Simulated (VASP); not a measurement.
# CoO: density of states

CoO (space group Fm3̄m, No. 225); a = 4.229 Å. An r²SCAN calculation by VASP (16 × 16 × 16 k-points). The cell was relaxed with r²SCAN. Zero is the top of the valence band.

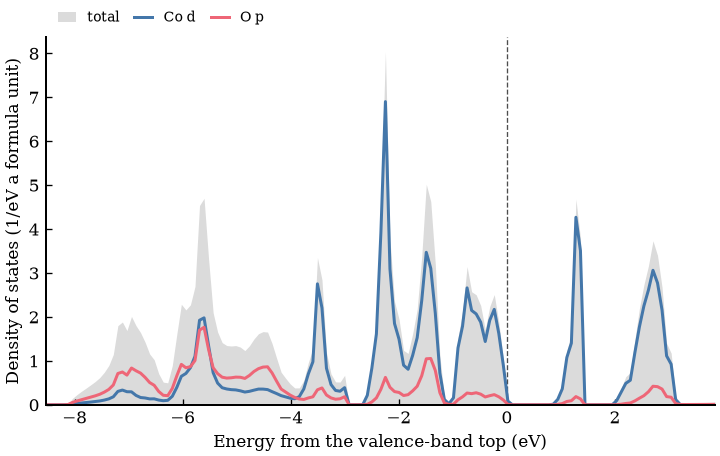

## Exercises

1. How wide is the gap?
2. What is the uppermost eV of filled states made of?
3. And the first eV of empty states?

## Answers

1. 0.85 eV.
2. Mostly Co d (about 85 %).
3. Almost all Co d.

r²SCAN without a Hubbard U tends to shrink the gaps of compounds with localised d electrons. The curves by orbital and the shares of the total count only what lies inside spheres round the atoms; the rest lies between them. CoO is reported in other crystal structures too.

The run (VASP, SCF and DOS, r2SCAN, spin-polarised, CoO, 4 atoms, k-mesh 16×16×16, cutoff 520 eV) took 15 min on 4 MPI ranks of Intel Xeon Platinum 8259CL at 2.50GHz (Skylake/Cascade Lake), shared host.
